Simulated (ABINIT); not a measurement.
ScCu: phonons q calculation (part 1 of 2)

The run: phonons q calculation of ScCu (Pm-3m, 2 atoms in the cell). Method and program: Kohn-Sham DFT of a periodic cell, PBEsol, unnamed-code PAW PBE default generated set, frozen core, no spin polarisation (ABINIT 10.8.3).

The structure derives from an entry of the Crystallography Open Database.

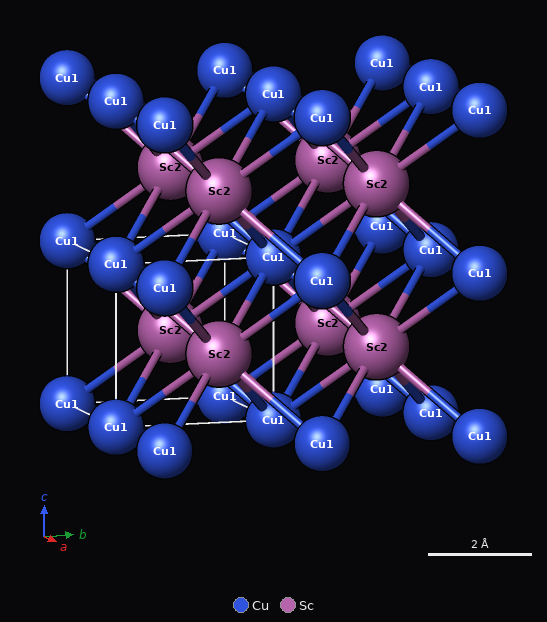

Figure 1. The structure as given in the input (ball-and-stick view of the cell of the calculation, repeated 2 × 2 × 2, seen slightly off an axis; atoms are numbered from 1 in the order of the input). An atom can appear more than once, as a periodic image. Near neighbours in the periodic cell (some may lie outside the picture): Cu has 8 Sc at 2.78 Å; Sc has 8 Cu at 2.78 Å.

### Input
```
ndtset 2

pp_dirpath "./"
pseudos "Cu.GGA_PBE-dft.xml, Sc.GGA_PBE-dft.xml"

acell 3*1.0 Angstrom
rprim
     3.2112175600     0.0000000000     0.0000000000
     0.0000000000     3.2112175600     0.0000000000
     0.0000000000     0.0000000000     3.2112175600
ntypat 2
znucl 29 21
natom 2
typat 1 2
chkprim 0
chksymtnons 0
tolsym 1.0e-6
xred
            0.0            0.0            0.0
            1/2            1/2            1/2

ecut 15.4
pawecutdg 30.8
pawxcdev 0
ecutsm 0.5

ngkpt 8 8 8
nshiftk 1
shiftk 0.0 0.0 0.0

ixc -116133

nband 23
occopt 4
tsmear 0.00734986

nstep 80

prteig 0
prtebands 0
prtwf 0
prtden 0
prtpot 0

kptopt1 1
tolvrs1 1.0e-11
prtwf1 1
tolwfr1 1.0e-14
nbdbuf1 4
nline1 6

rfphon2 1
rfatpol2 1 2
rfdir2 1 1 1
getwfk2 1
kptopt2 3
nqpt2 1
qpt2 1/2 1/2 0.0
tolvrs2 1.0e-11
```

Machine: 1 thread of Intel Xeon (Granite Rapids), 32 GiB of memory available, shared host.

Run as:
```bash
abinit run.abi > log 2>&1
```

### The program's output
```
.Version 10.8.3 of ABINIT
 DATASET    1 : space group Pm -3 m (#221); Bravais cP (primitive cubic)
================================================================================
 Values of the parameters that define the memory need for DATASET  1.
     intxc =       0    ionmov =       0      iscf =      17    lmnmax =      31
     lnmax =       9     mgfft =      24  mpssoang =       4    mqgrid =    3001
     natom =       2  nloc_mem =       2    nspden =       1   nspinor =       1
    nsppol =       1      nsym =      48    n1xccc =       1    ntypat =       2
    occopt =       4   xclevel =       2
       mpw =         660          nfft =       13824          nkpt =          35
 PAW method is used; the additional fine FFT grid is defined by:
   mgfftf=        32    nfftf =     32768
================================================================================
================================================================================

 DATASET    2 : space group Pm -3 m (#221); Bravais cP (primitive cubic)
================================================================================
 Values of the parameters that define the memory need for DATASET  2 (RF).
     intxc =       0      iscf =       7    lmnmax =      31     lnmax =       9
     mgfft =      24  mpssoang =       4    mqgrid =    3001     natom =       2
  nloc_mem =       2    nspden =       1   nspinor =       1    nsppol =       1
      nsym =      48    n1xccc =       1    ntypat =       2    occopt =       4
   xclevel =       2
      nfft =       13824          nkpt =         512
================================================================================
================================================================================

--------------------------------------------------------------------------------
------------- Echo of variables that govern the present computation ------------
--------------------------------------------------------------------------------
 -outvars: echo values of preprocessed input variables --------
            acell      1.8897261259E+00  1.8897261259E+00  1.8897261259E+00 Bohr
              amu      6.35460000E+01  4.49559100E+01
          chkprim           0
      chksymtnons           0
             ecut      1.54000000E+01 Hartree
           ecutsm      5.00000000E-01 Hartree
           getwfk1          0
           getwfk2          1
             iscf1         17
             iscf2          7
                       outvar_i_n : Printing only first  50 k-points.
              ixc     -116133
           jdtset        1    2
                       outvar_i_n : Printing only first  50 k-points.
           kptopt1          1
           kptopt2          3
         kptrlatt        8    0    0      0    8    0      0    0    8
          kptrlen      4.85465738E+01
            natom           2
            nband1         23
            nband2         23
           nbdbuf1          4
           nbdbuf2          2
           ndtset           2
            ngfft          24      24      24
          ngfftdg          32      32      32
             nkpt1         35
             nkpt2        512
            nline1          6
            nline2          4
             nqpt1          0
             nqpt2          1
            nstep          80
             nsym          48
           ntypat           2
                       prtocc : prtvol=0, do not print more k-points.
           occopt           4
        optdriver1          0
        optdriver2          1
        pawecutdg      3.08000000E+01 Hartree
         pawxcdev           0
           prtden           0
        prtebands           0
           prteig           0
            prtwf1          1
            prtwf2          0
              qpt1     0.00000000E+00  0.00000000E+00  0.00000000E+00
              qpt2     5.00000000E-01  5.00000000E-01  0.00000000E+00
           rfphon1          0
           rfphon2          1
            rprim      3.2112175600E+00  0.0000000000E+00  0.0000000000E+00
                       0.0000000000E+00  3.2112175600E+00  0.0000000000E+00
                       0.0000000000E+00  0.0000000000E+00  3.2112175600E+00
          spgroup         221
           tolsym      1.00000000E-06
           tolvrs      1.00000000E-11
           tolwfr1     1.00000000E-14
           tolwfr2     0.00000000E+00
           tsmear      7.34986000E-03 Hartree
            typat      1  2
           useylm           1
                       outvars : Printing only first  50 k-points.
           xangst      0.0000000000E+00  0.0000000000E+00  0.0000000000E+00
                       1.6056087800E+00  1.6056087800E+00  1.6056087800E+00
            xcart      0.0000000000E+00  0.0000000000E+00  0.0000000000E+00
                       3.0341608596E+00  3.0341608596E+00  3.0341608596E+00
             xred      0.0000000000E+00  0.0000000000E+00  0.0000000000E+00
                       5.0000000000E-01  5.0000000000E-01  5.0000000000E-01
            znucl       29.00000   21.00000

================================================================================

 chkinp: Checking input parameters for consistency, jdtset=   1.

 chkinp: Checking input parameters for consistency, jdtset=   2.

================================================================================
== DATASET  1 ==================================================================

--- !DatasetInfo
iteration_state: {dtset: 1, }
dimensions: {natom: 2, nkpt: 35, mband: 23, nsppol: 1, nspinor: 1, nspden: 1, mpw: 660, }
cutoff_energies: {ecut:  15.4, pawecutdg:  30.8, }
electrons: {nelect:   3.00000000E+01, charge:   0.00000000E+00, occopt:   4.00000000E+00, tsmear:   7.34986000E-03, }
meta: {optdriver: 0, ionmov: 0, optcell: 0, iscf: 17, paral_kgb: 0, }
...

 Real(R)+Recip(G) space primitive vectors, cartesian coordinates (Bohr,Bohr^-1):
 R(1)=  6.0683217  0.0000000  0.0000000  G(1)=  0.1647902  0.0000000  0.0000000
 R(2)=  0.0000000  6.0683217  0.0000000  G(2)=  0.0000000  0.1647902  0.0000000
 R(3)=  0.0000000  0.0000000  6.0683217  G(3)=  0.0000000  0.0000000  0.1647902
 Unit cell volume ucvol=  2.2346309E+02 bohr^3
 Angles (23,13,12)=  9.00000000E+01  9.00000000E+01  9.00000000E+01 degrees

 Coarse grid specifications (used for wave-functions):

 getcut: wavevector=  0.0000  0.0000  0.0000  ngfft=  24  24  24
         ecut(hartree)=     15.400   => boxcut(ratio)=   2.23881

 getcut : COMMENT -
  Note that boxcut > 2.2 ; recall that boxcut=Gcut(box)/Gcut(sphere) = 2
  is sufficient for exact treatment of convolution.
  Such a large boxcut is a waste : you could raise ecut
  e.g. ecut=   19.297233 Hartrees makes boxcut=2

 Fine grid specifications (used for densities):

 getcut: wavevector=  0.0000  0.0000  0.0000  ngfft=  32  32  32
         ecut(hartree)=     30.800   => boxcut(ratio)=   2.11077

--- Pseudopotential description ------------------------------------------------
- pspini: atom type   1  psp file is ./Cu.GGA_PBE-dft.xml
 Pseudopotential format is: paw10
 basis_size (lnmax)=  9 (lmn_size= 31), orbitals=   0   0   0   1   1   2   2   2   3
 Spheres core radius: rc_sph= 2.63805767
 Shapefunction is NUMERIC type: directly read from atomic data file
 Radius for shape functions =  2.63805767
 Compensation charge density is not taken into account in XC energy/potential

- pspini: atom type   2  psp file is ./Sc.GGA_PBE-dft.xml
 Pseudopotential format is: paw10
 basis_size (lnmax)=  9 (lmn_size= 31), orbitals=   0   0   0   1   1   2   2   2   3
 Spheres core radius: rc_sph= 2.63805767
 Shapefunction is NUMERIC type: directly read from atomic data file
 Radius for shape functions =  2.63805767
 Compensation charge density is not taken into account in XC energy/potential

   1.41975585E+03                                ecore*ucvol(ha*bohr**3)
--------------------------------------------------------------------------------

================================================================================

--- !BeginCycle
iteration_state: {dtset: 1, }
solver: {iscf: 17, nstep: 80, nline: 6, wfoptalg: 10, }
tolerances: {tolwfr: 1.00E-14, tolvrs: 1.00E-11, }
...

     iter   Etot(hartree)      deltaE(h)  residm     nres2
 ETOT  1  -243.14208313410    -2.431E+02 1.715E+01 1.214E+02
 ETOT  2  -245.90571924660    -2.764E+00 8.501E-03 2.256E+02
 ETOT  3  -244.89185910182     1.014E+00 1.764E-01 2.095E+01
 ETOT  4  -244.84896373416     4.290E-02 3.507E-03 6.997E+00
 ETOT  5  -244.82960941667     1.935E-02 3.267E-03 6.719E-01
 ETOT  6  -244.82820442352     1.405E-03 1.856E-03 6.036E-01
 ETOT  7  -244.82793097738     2.734E-04 1.570E-03 4.418E-01
 ETOT  8  -244.82718085987     7.501E-04 2.146E-04 2.174E-03
 ETOT  9  -244.82719061645    -9.757E-06 2.971E-06 1.041E-02
 ETOT 10  -244.82717256661     1.805E-05 4.581E-06 1.085E-04
 ETOT 11  -244.82717252342     4.319E-08 1.493E-08 1.674E-04
 ETOT 12  -244.82717224718     2.762E-07 2.210E-08 4.118E-05
 ETOT 13  -244.82717216565     8.153E-08 2.332E-08 3.257E-07
 ETOT 14  -244.82717216376     1.893E-09 3.836E-10 6.665E-08
 ETOT 15  -244.82717216338     3.775E-10 6.497E-11 7.098E-09
 ETOT 16  -244.82717216337     6.992E-12 8.241E-13 1.399E-09
 ETOT 17  -244.82717216337     4.775E-12 9.701E-13 9.207E-11
 ETOT 18  -244.82717216337     3.126E-13 9.255E-14 1.279E-11
 ETOT 19  -244.82717216337     2.842E-13 9.948E-15 7.661E-12

 At SCF step   19  max residual=  9.95E-15 < tolwfr=  1.00E-14 AND nres2   =  7.66E-12 < tolvrs=  1.00E-11 =>converged.

 Cartesian components of stress tensor (hartree/bohr^3)
  sigma(1 1)=  6.33113982E-06  sigma(3 2)=  0.00000000E+00
  sigma(2 2)=  6.33113982E-06  sigma(3 1)=  0.00000000E+00
  sigma(3 3)=  6.33113982E-06  sigma(2 1)=  0.00000000E+00

--- !ResultsGS
iteration_state: {dtset: 1, }
comment   : Summary of ground state results
lattice_vectors:
- [  6.0683217,   0.0000000,   0.0000000, ]
- [  0.0000000,   6.0683217,   0.0000000, ]
- [  0.0000000,   0.0000000,   6.0683217, ]
lattice_lengths: [   6.06832,    6.06832,    6.06832, ]
lattice_angles: [ 90.000,  90.000,  90.000, ] # degrees, (23, 13, 12)
lattice_volume:   2.2346309E+02
convergence: {deltae:  2.842E-13, res2:  7.661E-12, residm:  9.948E-15, diffor: null, }
etotal    :  -2.44827172E+02
entropy   :   0.00000000E+00
fermie    :   2.74708165E-01
cartesian_stress_tensor: # hartree/bohr^3
- [  6.33113982E-06,   0.00000000E+00,   0.00000000E+00, ]
- [  0.00000000E+00,   6.33113982E-06,   0.00000000E+00, ]
- [  0.00000000E+00,   0.00000000E+00,   6.33113982E-06, ]
pressure_GPa:  -1.8627E-01
xred      :
- [  0.0000E+00,   0.0000E+00,   0.0000E+00, Cu]
- [  5.0000E-01,   5.0000E-01,   5.0000E-01, Sc]
cartesian_forces: # hartree/bohr
- [ -0.00000000E+00,  -0.00000000E+00,  -0.00000000E+00, ]
- [ -0.00000000E+00,  -0.00000000E+00,  -0.00000000E+00, ]
force_length_stats: {min:   0.00000000E+00, max:   0.00000000E+00, mean:   0.00000000E+00, }
...

 Integrated electronic density in atomic spheres:
 ------------------------------------------------
 Atom  Sphere_radius  Integrated_density
    1        2.63806         18.79686441
    2        2.63806          9.56489622

================================================================================

 ----iterations are completed or convergence reached----

 Mean square residual over all n,k,spin=   36.738E-16; max=  99.484E-16
 reduced coordinates (array xred) for    2 atoms
       0.000000000000      0.000000000000      0.000000000000
       0.500000000000      0.500000000000      0.500000000000
 rms dE/dt=  0.0000E+00; max dE/dt=  0.0000E+00; dE/dt below (all hartree)
    1       0.000000000000      0.000000000000      0.000000000000
    2       0.000000000000      0.000000000000      0.000000000000

 cartesian coordinates (angstrom) at end:
    1      0.00000000000000     0.00000000000000     0.00000000000000
    2      1.60560878000000     1.60560878000000     1.60560878000000

 cartesian forces (hartree/bohr) at end:
    1     -0.00000000000000    -0.00000000000000    -0.00000000000000
    2     -0.00000000000000    -0.00000000000000    -0.00000000000000
 frms,max,avg= 0.0000000E+00 0.0000000E+00   0.000E+00  0.000E+00  0.000E+00 h/b

 cartesian forces (eV/Angstrom) at end:
    1     -0.00000000000000    -0.00000000000000    -0.00000000000000
    2     -0.00000000000000    -0.00000000000000    -0.00000000000000
 frms,max,avg= 0.0000000E+00 0.0000000E+00   0.000E+00  0.000E+00  0.000E+00 e/A
 length scales=  1.889726125908  1.889726125908  1.889726125908 bohr
              =  1.000000000000  1.000000000000  1.000000000000 angstroms
 Fermi (or HOMO) energy (hartree) =   0.27471   Average Vxc (hartree)=  -0.40725
 Eigenvalues (hartree) for nkpt=  35  k points:
 kpt#   1, nband= 23, wtk=  0.00195, kpt=  0.0000  0.0000  0.0000 (reduced coord)
  -3.87267   -2.31099   -2.31099   -2.31099   -1.54312   -0.75659   -0.75659   -0.75659
   0.00387    0.12491    0.12491    0.15878    0.15878    0.15878    0.29115    0.29115
   0.39378    0.39378    0.39378    0.52643    0.52643    0.52643    0.75945
      occupation numbers for kpt#   1
   2.00000    2.00000    2.00000    2.00000    2.00000    2.00000    2.00000    2.00000
   2.00000    2.00000    2.00000    2.00000    2.00000    2.00000    0.00270    0.00270
   0.00000    0.00000    0.00000    0.00000    0.00000    0.00000    0.00000
 prteigrs : prtvol=0 or 1, do not print more k-points.
```

The ABINIT run behind this needed 23 min of wall time on one thread of Intel Xeon 6975P-C (Granite Rapids). The machine was shared with other jobs, which can slow a run.
